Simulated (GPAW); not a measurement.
# Bands by layer and vacuum level of monolayer ZrS3, part 3 of 3

How far below the vacuum do the levels of monolayer ZrS3 lie, and where along the normal do they sit?

GPAW 26.7.0; DFT, PBEsol, PAW datasets of GPAW, plane waves, scalar-relativistic.

So far, gap on the k-mesh (eV): step 2 (the crystal that the slab is cut from) 1.05.

### 4. Layer-resolved bands, DOS and potential

The main run: bands along the zone's path, the DOS and the planar potential.

Contents of run.py:

```python
import json
import numpy as np
from ase import Atoms
from ase.parallel import paropen
from gpaw import GPAW, PW, FermiDirac, Mixer, MixerDif, setup_paths

setup_paths.insert(0, '.')
atoms = Atoms(['S', 'S', 'Zr', 'S', 'S', 'Zr', 'S', 'S'],
              cell=[[5.067793, 0.0, 0.0], [0.0, 3.588036, 0.0], [0.0, 0.0, 20.912011]],
              scaled_positions=[[0.930133, 0.25, 0.640147], [0.340646, 0.25, 0.640109], [0.135315, 0.75, 0.56586], [0.635298, 0.75, 0.523446], [0.135251, 0.25, 0.476554], [0.635232, 0.25, 0.43414], [0.429903, 0.75, 0.359891], [0.840415, 0.75, 0.359853]],
              pbc=(True, True, True))
params = dict(mode=PW(420),
              xc='PBEsol',
              kpts={'size': (6, 8, 1), 'gamma': True},
              occupations=FermiDirac(0.02),
              nbands=-11,
              maxiter=200,
              txt='gs.txt',
              mixer=Mixer(0.05, 8, 80))
atoms.calc = calc = GPAW(**params)
atoms.get_potential_energy()
ef = calc.get_fermi_level()
nk, ns = len(calc.get_ibz_k_points()), calc.get_number_of_spins()
out = dict(free=atoms.get_potential_energy(force_consistent=True), ef=ef, nel=calc.get_number_of_electrons(), cell=atoms.cell[:], frac=atoms.get_scaled_positions(wrap=False),
           eig=[[calc.get_eigenvalues(k, s) for k in range(nk)] for s in range(ns)], forces=atoms.get_forces(apply_constraint=False))
out['v'] = calc.get_electrostatic_potential().mean(axis=(0, 1))
out['site_potential'] = calc.get_atomic_electrostatic_potentials()
dos = calc.dos(shift_fermi_level=False)
e = ef + np.arange(-30, 12, 0.05)
out['e'], out['dos'] = e - ef, dos.raw_dos(e, width=0.12)
kpts = [[0.5, 0.0, 0.0], [0.45, 0.0, 0.0], [0.4, 0.0, 0.0], [0.35, 0.0, 0.0], ..., [0.5, 0.035714, 0.0]]  # list cut here
bands = calc.fixed_density(kpts=kpts, symmetry='off', txt='bands.txt', convergence={'bands': -2})
out['band_e'] = [[bands.get_eigenvalues(k, s) for k in range(len(kpts))] for s in range(ns)]
bands.write('bands.gpw', mode='all')
with paropen('out.json', 'w') as f:
    json.dump(out, f, default=lambda a: a.tolist())
```

Launch:

```bash
gpaw-setup -f PBEsol S > setup.log
gpaw-setup -f PBEsol Zr > setup.log
OMP_NUM_THREADS=1 mpirun -n 4 gpaw python run.py > run.log
```

Numbers of over 12 decimals in the logs are rounded to 6 here.

What it wrote:

```text
__  _  _
 | _ |_)|_||  |
 |__||  | ||/\| - 26.7.0

units:  Angstrom and eV
cores:  4
OpenMP: True

Versions:

Paths:

Git-hashes:

OMP_NUM_THREADS: 1

Environment variables:
  GPAW_CPUPY:          False
  GPAW_DEBUG:          False
  GPAW_MPI_BACKEND:    cgpaw
  GPAW_MPI_OPTIONS:    None
  GPAW_NO_C_EXTENSION: False
  GPAW_NO_GPU_MPI:     False
  GPAW_TRACE:          False
  GPAW_USE_GPUS:       False

Input parameters:
  mode=PW(ecut=420.0),
  kpts=MonkhorstPack(size=(6, 8, 1), gamma=True),
  maxiter=200,
  mixer=Pulay(name='pulay', nmaxold=8, beta=0.05, weight=80, sigma=0.015, g_ss=None),
  nbands=-11,
  occupations=Occupations(name='fermi-dirac', width=0.02, fixmagmom=False),
  xc=XC(name='PBEsol')

Diagonalizing LCAO Hamiltonian
Converting LCAO to pw mode
   .-----------.
  /|           |
 * |           |
 | |           |
 | |           |
 | |           |
 | |           |
 | |           |
 | |           |
 | |           |
 | |           |
 | |  S      S |
 | |Zr         |
 | |      S    |
 | |           |
 | S           |
 | |     Zr    |
 | |    S    S |
 | |           |
 | |           |
 | |           |
 | |           |
 | |           |
 | |           |
 | |           |
 | |           |
 | .-----------.
 |/           /
 *-----------*

Atoms  # Å, Bohr magnetons
|   | symbol |        x |        y |         z |    initial magnetic moments |
|---|--------|----------|----------|-----------|-----------------------------|
| 0 |      S | 4.713722 | 0.897009 | 13.386761 | ( 0.0000,  0.0000,  0.0000) |
| 1 |      S | 1.726323 | 0.897009 | 13.385966 | ( 0.0000,  0.0000,  0.0000) |
| 2 |     Zr | 0.685748 | 2.691027 | 11.833271 | ( 0.0000,  0.0000,  0.0000) |
| 3 |      S | 3.219559 | 2.691027 | 10.946309 | ( 0.0000,  0.0000,  0.0000) |
| 4 |      S | 0.685424 | 0.897009 |  9.965702 | ( 0.0000,  0.0000,  0.0000) |
| 5 |     Zr | 3.219224 | 0.897009 |  9.078740 | ( 0.0000,  0.0000,  0.0000) |
| 6 |      S | 2.178659 | 2.691027 |  7.526045 | ( 0.0000,  0.0000,  0.0000) |
| 7 |      S | 4.259049 | 2.691027 |  7.525250 | ( 0.0000,  0.0000,  0.0000) |

Unit cell  # Å
| periodic |        x |        y |         z |   lengths |    angles |
|----------|----------|----------|-----------|-----------|-----------|
|      yes | 5.067793 | 0.000000 |  0.000000 |  5.067793 | 90.000000 |
|      yes | 0.000000 | 3.588036 |  0.000000 |  3.588036 | 90.000000 |
|      yes | 0.000000 | 0.000000 | 20.912011 | 20.912011 | 90.000000 |

Number of symmetries: 1
Symmetry operations  # r_c * U_cc + t_c -> r_c
|   | kind |            matrix            |
|---|------|------------------------------|
| 0 |  E   |  1, 0, 0,  0, 1, 0,  0, 0, 1 |

BZ-sampling:
  Number of BZ points: 48
  Number of IBZ points: 26

  Monkhorst-Pack size: [6, 8, 1]
  Monkhorst-Pack shift: [0.083333, 0.0625, 0.0]

K-points  # in reciprocal-cell coordinates
|     |                                coordinates |     weight |
|-----|--------------------------------------------|------------|
|   0 | (  0.00000000,   0.00000000,   0.00000000) | 0.02083333 |
|   1 | (  0.00000000,   0.12500000,   0.00000000) | 0.04166667 |
|   2 | (  0.00000000,   0.25000000,   0.00000000) | 0.04166667 |
|   3 | (  0.00000000,   0.37500000,   0.00000000) | 0.04166667 |
|   4 | (  0.00000000,   0.50000000,   0.00000000) | 0.02083333 |
|   5 | (  0.16666667,  -0.37500000,   0.00000000) | 0.04166667 |
|   6 | (  0.16666667,  -0.25000000,   0.00000000) | 0.04166667 |
|   7 | (  0.16666667,  -0.12500000,   0.00000000) | 0.04166667 |
|   8 | (  0.16666667,   0.00000000,   0.00000000) | 0.04166667 |
|   9 | (  0.16666667,   0.12500000,   0.00000000) | 0.04166667 |
| ... |                                            |            |
|  25 | (  0.50000000,   0.50000000,   0.00000000) | 0.02083333 |

Plane wave coefficients: 7488
Cutoff: 420.0 eV

Spin-components: 1 (collinear spins)
Bands:           41
Projectors:      42
Spin-degeneracy: 2
Datatype:        complex128

  Storage: CPU
  Wave functions: 125_788_000 bytes (31_447_000 per core)
  Projectors: 85_904_000 bytes (21_476_000 per core)

Parallelization:
  kpt:    4
  domain: 1
  band:   1

Density:
  Valence electrons: 60.0
  Components: 1
  Grid points: [ 24  18 100]
  Charge: 0.0  # |e|

Potential:
  Grid points: [ 24  18 100]

species:
  S:
    name:    Sulfur
    Z:       16.0
    valence: 6
    core:    10
    charge:  0.0  # [|e|]
    compensation charges:
      type: gauss
      rc: 0.24  # [Å]
      lmax: 2
    cutoffs:
      filter: 1.77  # [Å]
      core: 1.66  # [Å]
    projectors
    | kind |    occ | energy [eV] | rcut [Å] |
    |------|--------|-------------|----------|
    |   3s |  2.000 |     -17.192 |    0.974 |
    |   3p |  4.000 |      -6.978 |    0.979 |
    |    s |        |      10.020 |    0.974 |
    |    p |        |      20.234 |    0.979 |
    |    d |        |       0.000 |    0.900 |

    Using partial waves for S as LCAO basis

  Zr:
    name:    Zirconium
    Z:       40.0
    valence: 12
    core:    28
    charge:  0.0  # [|e|]
    compensation charges:
      type: gauss
      rc: 0.40  # [Å]
      lmax: 2
    cutoffs:
      filter: 2.39  # [Å]
      core: 1.59  # [Å]
    projectors
    | kind |    occ | energy [eV] | rcut [Å] |
    |------|--------|-------------|----------|
    |   4s |  2.000 |     -54.429 |    1.323 |
    |   5s |  2.000 |      -4.463 |    1.323 |
    |   4p |  6.000 |     -32.434 |    1.334 |
    |   5p |  0.000 |      -1.454 |    1.334 |
    |   4d |  2.000 |      -3.613 |    1.244 |
    |    d |        |      23.598 |    1.244 |

    Using partial waves for Zr as LCAO basis

Reference energy: -260716.897740  # eV

eigensolver:
  PPCG
  Converge bands: occupied
  niter=2

density mixing:
  Pulay-Mixer
  Linear mixing parameters: 0.05
  Old densities: 8
  Fourier metric: weight=80, sigma=0.015

occupation numbers:
  Fermi-Dirac:
    width: 0.0200  # eV

poisson solver:
  ecut: 3360.0  # eV

xc functional:
  name: PBEsol with 2 nearest neighbor stencil

Initialization done in: 3.817 s

convergence criteria:
- Maximum [total energy] change in last 3 cyles: 0.0005 eV / valence electron
- Maximum integral of absolute [dens]ity change: 0.0001 electrons / valence electron
- Maximum integral of absolute [eigenst]ate change: 4e-08 eV^2 / valence electron
maximum number of iterations: 200

SCF iterations
|iter     |     time |      energy | eigst |  dens |
|---------|----------|-------------|-------|-------|
|iter:   1|       0s |  -53.262296 | +0.37 |       |
|iter:   2|       3s |  -53.193371 | -1.16 | -1.09 |
|iter:   3|       7s |  -52.514317 | -1.61 | -1.14 |
|iter:   4|      10s |  -52.356181 | -1.77 | -1.30 |
|iter:   5|      13s |  -52.271156 | -2.08 | -1.43 |
|iter:   6|      15s |  -52.298673 | -1.90 | -1.60 |
|iter:   7|      18s |  -52.240625 | -2.23 | -1.83 |
|iter:   8|      21s |  -52.239635 | -3.66 | -2.18 |
|iter:   9|      24s |  -52.232187c| -2.72 | -2.23 |
|iter:  10|      27s |  -52.232180c| -4.49 | -2.64 |
|iter:  11|      31s |  -52.231601c| -4.40 | -2.70 |
|iter:  12|      34s |  -52.231559c| -4.94 | -3.13 |
|iter:  13|      38s |  -52.231557c| -6.34 | -3.57 |
|iter:  14|      41s |  -52.231559c| -6.09 | -3.62 |
|iter:  15|      44s |  -52.231558c| -7.45c| -4.12c|

Converged in 15 steps
SCF loop duration: 47.383 s (3.159 s/step)
Energy contributions relative to reference atoms: (reference = -260716.897740)

Energy contributions:
  Kinetic:          46.231939
  Coulomb:         -49.898047
  Zero:              0.631430
  External:          0.000000
  Xc:              -49.196880
  Entropy:          -0.000000
  Spinorbit:         0.000000
  ----------------------------
  Free energy:     -52.231558
  Extrapolated:    -52.231558

dipole moment: (1.513355, 0.000006, 0.000049)  # |e|*Ang

Fermi level: -0.320
Eigenvalues  # (at kpt = [0.000, 0.000, 0.000])
| band index |      eig [eV] | occ [0-2] |
|------------|---------------|-----------|
|          0 |       -49.286 |     2.000 |
|        ... |               |           |
|         22 |        -2.814 |     2.000 |
|         23 |        -2.078 |     2.000 |
|         24 |        -1.463 |     2.000 |
|         25 |        -1.358 |     2.000 |
|         26 |        -1.267 |     2.000 |
|         27 |        -1.229 |     2.000 |
|         28 |        -0.972 |     2.000 |
|         29 |        -0.937 |     2.000 |
|         30 |         0.105 |     0.000 |
|         31 |         0.670 |     0.000 |
|         32 |         2.625 |     0.000 |
|         33 |         2.633 |     0.000 |
|         34 |         2.957 |     0.000 |
|         35 |         3.262 |     0.000 |
|         36 |         3.322 |     0.000 |
|         37 |         3.353 |     0.000 |
|        ... |               |           |
|         40 |         4.854 |     0.000 |

Gap: 0.953 eV
Transition (v -> c):
  (s=0, k=8, n=29, [0.17, 0.00, 0.00]) -> (s=0, k=0, n=30, [0.00, 0.00, 0.00])
Direct/indirect transitions are different
Direct gap: 1.042 eV
Transition at: (s=0, k=0, n=29, [0.00, 0.00, 0.00])

Forces  # eV/Ang
|        x |        y |        z |
|----------|----------|----------|
| -0.04179 | -0.00000 | -0.00272 |  # S    0
|  0.04171 | -0.00000 | -0.00195 |  # S    1
| -0.00091 |  0.00000 | -0.01951 |  # Zr   2
|  0.00036 | -0.00000 |  0.00312 |  # S    3
| -0.00034 |  0.00000 | -0.00413 |  # S    4
|  0.00100 |  0.00000 |  0.01918 |  # Zr   5
| -0.04170 |  0.00000 |  0.00218 |  # S    6
|  0.04186 |  0.00000 |  0.00298 |  # S    7

Force computation time: 0.326  # s

timing:  # [seconds]
  Total:  325.536  # ━━━━━━━━━━━━━━━━━━━━━━━━━━━━━━━━━━━━━━━━━━━━━━━━━━━━━━━━
  Init:     3.373  # ╸
  SCF:     47.383  # ━━━━━━━━
  Forces:   0.326  #

Max RSS: 430.336  # MiB
```

Elapsed: 5.5 min, on 4 MPI ranks of Intel Xeon 6975P-C (Granite Rapids), shared host.

Numbers from this step:

```yaml
free_energy: -52.2316 eV
fermi_energy: -0.3198 eV
gap_on_the_k_mesh: 0.9534 eV
ionisation_potential_upper_face: 5.902 eV
upper_vacuum_level_less_the_lowest_empty_level_kohn_sham_affinity: 4.949 eV
ionisation_potential_lower_face: 5.902 eV
```

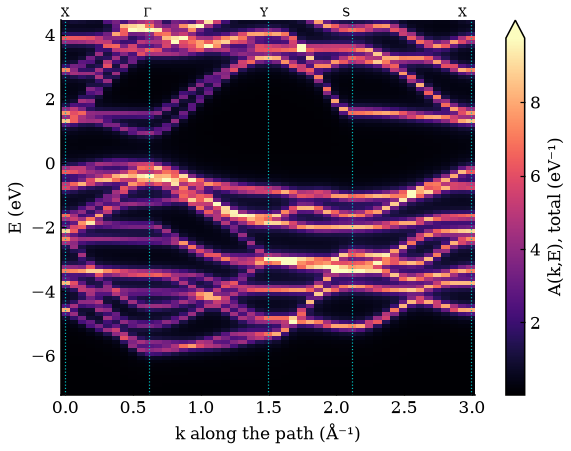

A(k,E), total over k along the path and E. Zero: valence-band maximum.

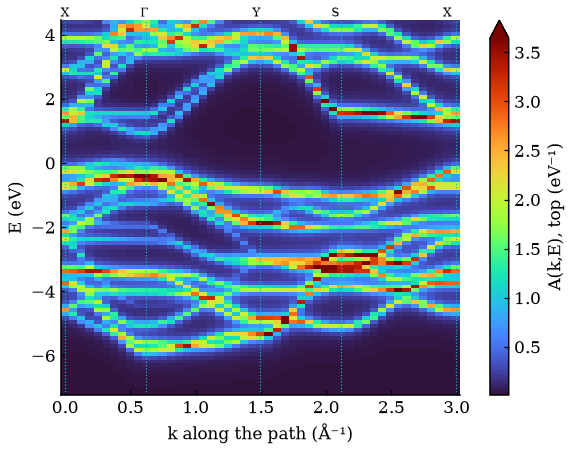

A(k,E), top over k along the path and E. Zero: valence-band maximum.

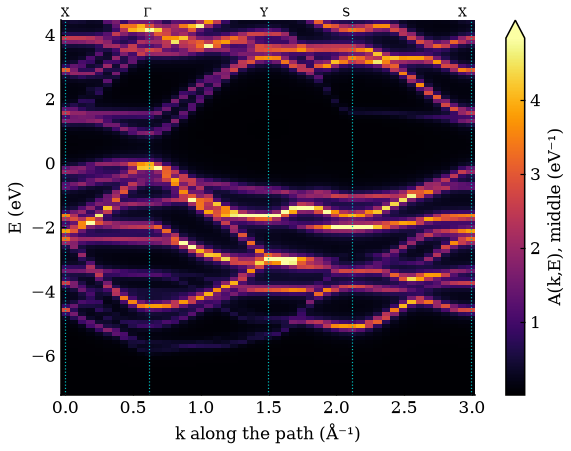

A(k,E), middle over k along the path and E. Zero: valence-band maximum.

Peaks of A(k,E) at the labelled points: for each region the eleven nearest the zero at most, each over 6 % of that point's highest, and the highest may be left out; weight and spread sum the levels within three half widths or 0.3 eV, so near peaks share levels. Peaks of the spectral function, the first 40 of 126 rows:

| point | weight on | E (eV) | A (1/eV) | weight near the peak | rms spread of levels (eV) |
| --- | --- | --- | --- | --- | --- |
| X | total | -3.73 | 8.352 | 2 | 0 |
| X | total | -3.33 | 8.376 | 2 | 0 |
| X | total | -2.41 | 8.751 | 4 | 0.143 |
| X | total | -2.13 | 8.893 | 4 | 0.143 |
| X | total | -1.67 | 8.317 | 2 | 0 |
| X | total | -0.73 | 8.213 | 2 | 0 |
| X | total | -0.23 | 8.174 | 2 | 0 |
| X | total | 1.33 | 8.579 | 4 | 0.137 |
| X | total | 1.59 | 8.672 | 4 | 0.137 |
| X | total | 2.89 | 8.039 | 2 | 0.001 |
| X | total | 3.85 | 8.087 | 2 | 0 |
| X | top | -3.73 | 2.88 | 0.687 | 0 |
| X | top | -3.33 | 3.335 | 0.805 | 0 |
| X | top | -2.41 | 2.419 | 1.121 | 0.143 |
| X | top | -2.13 | 2.535 | 1.121 | 0.143 |
| X | top | -1.67 | 1.98 | 0.468 | 0 |
| X | top | -0.73 | 3.166 | 0.777 | 0 |
| X | top | -0.23 | 2.831 | 0.691 | 0 |
| X | top | 1.33 | 3.43 | 1.478 | 0.136 |
| X | top | 1.59 | 2.927 | 1.478 | 0.136 |
| X | top | 2.89 | 2.305 | 0.572 | 0.001 |
| X | top | 3.85 | 2.432 | 0.602 | 0 |
| X | middle | -3.73 | 2.593 | 0.627 | 0 |
| X | middle | -3.33 | 1.706 | 0.39 | 0 |
| X | middle | -2.41 | 3.914 | 1.758 | 0.143 |
| X | middle | -2.13 | 3.823 | 1.758 | 0.143 |
| X | middle | -1.67 | 4.357 | 1.064 | 0 |
| X | middle | -0.73 | 1.88 | 0.446 | 0 |
| X | middle | -0.23 | 2.512 | 0.617 | 0 |
| X | middle | 1.33 | 1.721 | 1.045 | 0.131 |
| X | middle | 1.59 | 2.815 | 1.045 | 0.131 |
| X | middle | 2.89 | 3.429 | 0.856 | 0.001 |
| X | middle | 3.85 | 3.225 | 0.797 | 0 |
| Γ | total | -4.03 | 4.319 | 1 | 0 |
| Γ | total | -3.43 | 7.405 | 2 | 0.025 |
| Γ | total | -2.41 | 4.183 | 1 | 0 |
| Γ | total | -1.97 | 4.238 | 1 | 0 |
| Γ | total | -1.23 | 4.305 | 1 | 0 |
| Γ | total | -0.41 | 10.14 | 5 | 0.164 |
| Γ | total | -0.11 | 8.477 | 3 | 0.13 |

The planar mean, electrostatic potential oscillates, so the rows of the table below give means over windows of 1 Å about each position, cut where the curve ends. Its maxima inside the range that stand out by 2 % of the span (Å: eV): 8.4: -2.70, 9.5: -8.70, 10.5: -5.28, 11.4: -8.70, 12.5: -2.70. Its minima: 7.5: -17.8, 9.2: -9.68, 9.9: -10.1, 11.0: -10.1, 11.7: -9.68, 13.4: -17.8.

From the valence-band maximum. Planar mean, electrostatic potential against z; means over each step:

| z (Å) | planar mean, electrostatic potential (eV) |
| --- | --- |
| 0 | 5.90 |
| 1 | 5.90 |
| 2 | 5.90 |
| 3 | 5.90 |
| 4 | 5.90 |
| 5 | 5.88 |
| 6 | 5.33 |
| 7 | -4.77 |
| 8 | -8.37 |
| 9 | -7.77 |
| 10 | -8.23 |
| 11 | -8.53 |
| 12 | -7.27 |
| 13 | -9.58 |
| 14 | -2.92 |
| 15 | 5.47 |
| 16 | 5.89 |
| 17 | 5.90 |
| 18 | 5.90 |
| 19 | 5.90 |
| 20 | 5.90 |

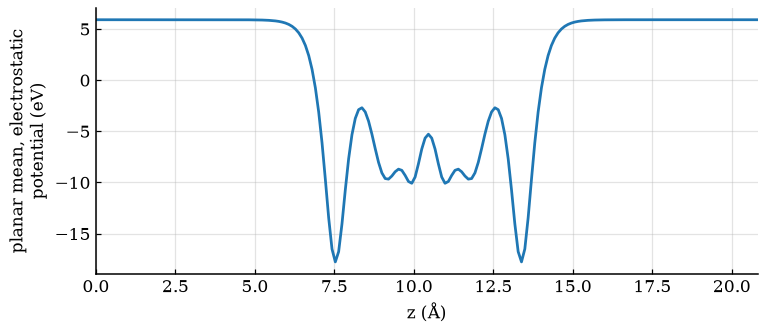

Planar mean, electrostatic potential against z.

The DOS has structure finer than the step of the table below, so its rows give means over 1 eV, whole bins alone (the curve runs from -16.2 to 4.18 eV). Peaks (eV: height): -14.6: 8.99, -4.0: 11.2, -3.6: 9.14, -3.0: 7.09, -1.5: 7.19, -0.9: 11.2, 3.8: 10.1.

Table of DOS by E, zero at the valence-band maximum; means over each step:

| E (eV) | DOS (states/eV/cell) |
| --- | --- |
| -15 | 2.84 |
| -14 | 1.16 |
| -13 | 0.0921 |
| -12 | 2.92 |
| -11 | 2.75 |
| -10 | 2.23 |
| -9 | 8.0e-5 |
| -8 | 0 |
| -7 | 0 |
| -6 | 0.471 |
| -5 | 3.85 |
| -4 | 7.64 |
| -3 | 5.40 |
| -2 | 5.51 |
| -1 | 7.56 |
| 0 | 1.57 |
| 1 | 0.787 |
| 2 | 2.93 |
| 3 | 5.25 |

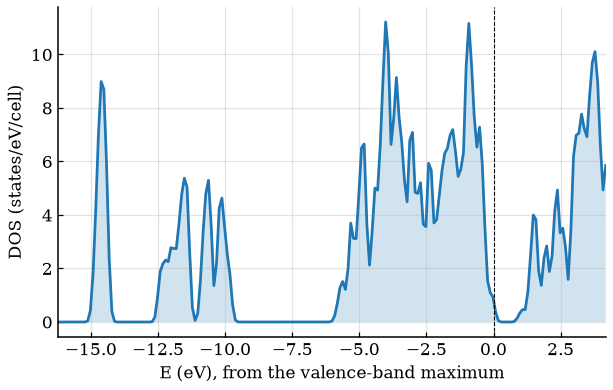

DOS, plotted against E.

Electrostatic potential energy averaged over the atom's compensation charge by atom:

| atom | electrostatic potential energy averaged over the atom's compensation charge (eV) |
| --- | --- |
| S1 | -188 |
| S2 | -188 |
| Zr3 | -99 |
| S4 | -187 |
| S5 | -187 |
| Zr6 | -99 |
| S7 | -188 |
| S8 | -188 |

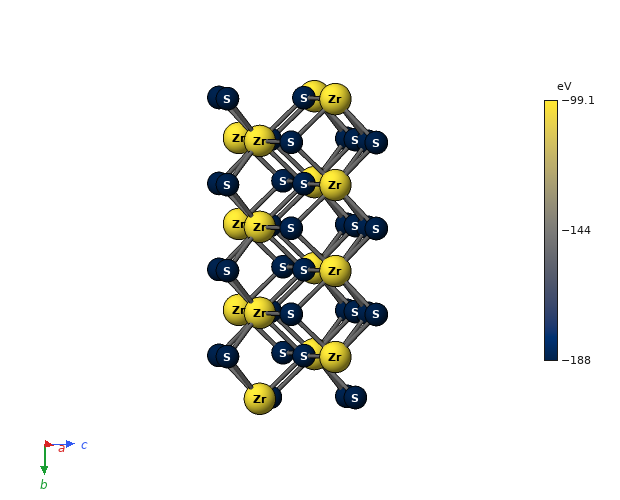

Atoms coloured by electrostatic potential energy averaged over the atom's compensation charge. 1×3×1 cells are drawn. Some periodic images of atoms are drawn too.

States with weight above 0.08 nearest the zero at X of the zone, within the window kept, -5.9 to 4.4 eV (levels that the program groups as degenerate share a row):

| E (eV) | weight, total | weight, top | weight, middle |
| --- | --- | --- | --- |
| -2.42 | 2.00 | 0.55 | 0.90 |
| -2.13 | 1.00 | 0.29 | 0.43 |
| -2.13 | 1.00 | 0.28 | 0.43 |
| -1.68 | 2.00 | 0.47 | 1.06 |
| -0.72 | 2.00 | 0.78 | 0.45 |
| -0.24 | 2.00 | 0.69 | 0.62 |
| 1.32 | 2.00 | 0.81 | 0.37 |
| 1.59 | 2.00 | 0.66 | 0.67 |
| 2.88 | 1.00 | 0.30 | 0.43 |
| 2.88 | 1.00 | 0.27 | 0.43 |

States with weight above 0.08 nearest the zero at Γ of the zone, within the window kept, -5.9 to 4.4 eV (levels that the program groups as degenerate share a row):

| E (eV) | weight, total | weight, top | weight, middle |
| --- | --- | --- | --- |
| -1.97 | 1.00 | 0.12 | 0.75 |
| -1.23 | 1.00 | 0.24 | 0.53 |
| -0.61 | 1.00 | 0.38 | 0.24 |
| -0.51 | 1.00 | 0.43 | 0.14 |
| -0.42 | 1.00 | 0.48 | 0.05 |
| -0.38 | 1.00 | 0.45 | 0.09 |
| -0.12 | 1.00 | 0.14 | 0.73 |
| -0.09 | 1.00 | 0.08 | 0.83 |
| 0.95 | 1.00 | 0.29 | 0.43 |
| 1.52 | 1.00 | 0.30 | 0.41 |

States with weight above 0.08 nearest the zero at Y of the zone, within the window kept, -5.9 to 4.4 eV (levels that the program groups as degenerate share a row):

| E (eV) | weight, total | weight, top | weight, middle |
| --- | --- | --- | --- |
| -4.87 | 2.00 | 0.92 | 0.17 |
| -3.94 | 2.00 | 0.56 | 0.88 |
| -3.05 | 2.00 | 0.61 | 0.77 |
| -2.96 | 2.00 | 0.20 | 1.60 |
| -1.87 | 2.00 | 0.92 | 0.16 |
| -1.68 | 2.00 | 0.23 | 1.54 |
| -0.84 | 2.00 | 0.74 | 0.52 |
| 3.28 | 2.00 | 0.57 | 0.85 |
| 3.58 | 2.00 | 0.51 | 0.98 |
| 4.04 | 2.00 | 0.67 | 0.66 |

States with weight above 0.08 nearest the zero at S of the zone, within the window kept, -5.9 to 4.4 eV (levels that the program groups as degenerate share a row):

| E (eV) | weight, total | weight, top | weight, middle |
| --- | --- | --- | --- |
| -3.87 | 2.00 | 0.63 | 0.74 |
| -3.37 | 2.00 | 0.68 | 0.65 |
| -3.18 | 2.00 | 0.96 | 0.08 |
| -2.82 | 2.00 | 0.98 | 0.03 |
| -2.01 | 2.00 | 0.27 | 1.45 |
| -1.61 | 2.00 | 0.47 | 1.06 |
| -1.06 | 2.00 | 0.69 | 0.62 |
| 1.59 | 2.00 | 0.95 | 0.10 |
| 3.23 | 2.00 | 0.45 | 1.10 |
| 3.58 | 2.00 | 0.53 | 0.95 |

The largest force component on a free atom is 0.042 eV/Å, a little over the usual target of 0.03 eV/Å.

### 5. Summary of results

| Item | Value |
| --- | --- |
| ionisation potential | 5.90 eV |
| electron affinity (Kohn–Sham) | 4.95 eV |

What this shows: The valence top of monolayer ZrS3 lies 5.90 eV below the vacuum and the lowest empty level 4.95 eV. The gap on the path is indirect, from a point between X and Γ to Γ. The structure comes from a computed Materials Project entry, not from a measurement. The affinity uses the Kohn–Sham gap, which is too small, so the true affinity is lower and the true ionisation potential usually higher.

[Logs are printed without paths, hosts, clocks, repeated set-up lines and the standing remarks that a program may print on its own settings, such as how far it seeks lower states.]

[Hosts, paths, dates, database ids (printed as entryN), source tags and the programs' standing remarks are cut or masked in the printed files.]

[Maps of the electrostatic potential energy from the unnamed code leave out the sawtooth potential of an applied field or a dipole correction, so their vacuum need not be flat; work functions include it.]
